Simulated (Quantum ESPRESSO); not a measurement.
# PbTe: electron bands

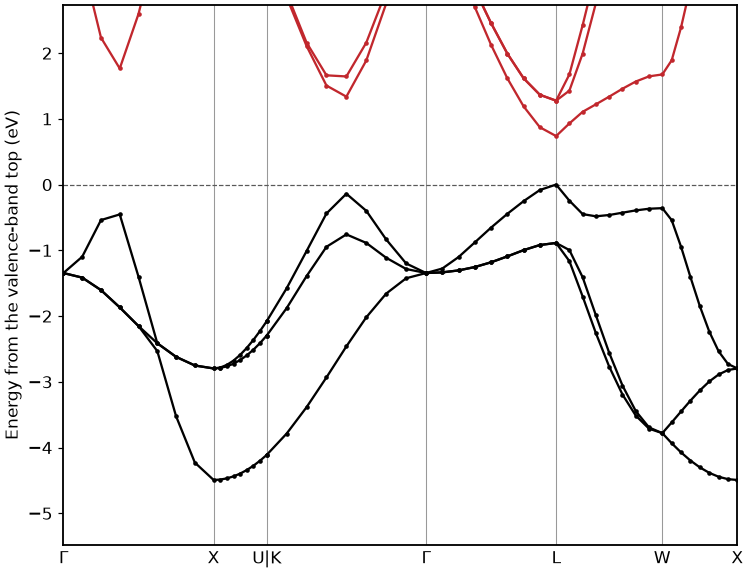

PbTe in the cubic space group Fm3̄m, a = 6.462 Å. The bands below were computed with PBE in Quantum ESPRESSO (a plane-wave cutoff of 1197 eV). Dots are the computed points. Zero is the top of the valence band.

Both band edges lie at L on this path. The smallest gap on the path, 0.74 eV, is a vertical one to within 0.01 eV. The uppermost set of filled bands, three in number, spans 4.5 eV on these lines. The run leaves out spin–orbit coupling, which for Pb and Te splits and shifts bands noticeably.

```
point  highest filled (eV)  lowest empty (eV)  difference (eV)
    Γ                −1.35               4.08             5.42
    X                −2.80               3.30             6.10
    U                −2.08               3.58             5.66
    K                −2.08               3.58             5.66
    L                 0.00               0.74             0.74
    W                −0.36               1.68             2.03
```

Some of these levels lie outside the frame of the plot.

Wall times in the study that this comes from, which may hold more runs than are used here (Quantum ESPRESSO's pw.x, PBE, TePb, 2 atoms, cutoff 88 Ry), all on 4 MPI ranks of Intel Xeon 6975P-C (Granite Rapids), shared host:

| run | k-mesh | wall time |
| --- | --- | --- |
| SCF | 6×6×6 | 8.1 s |
| bands at fixed density | – | 5.4 s |

Each time is that of one step. Some steps read the files of earlier runs, which need not all be listed here.

[This study's Quantum ESPRESSO runs used version 7.5.]
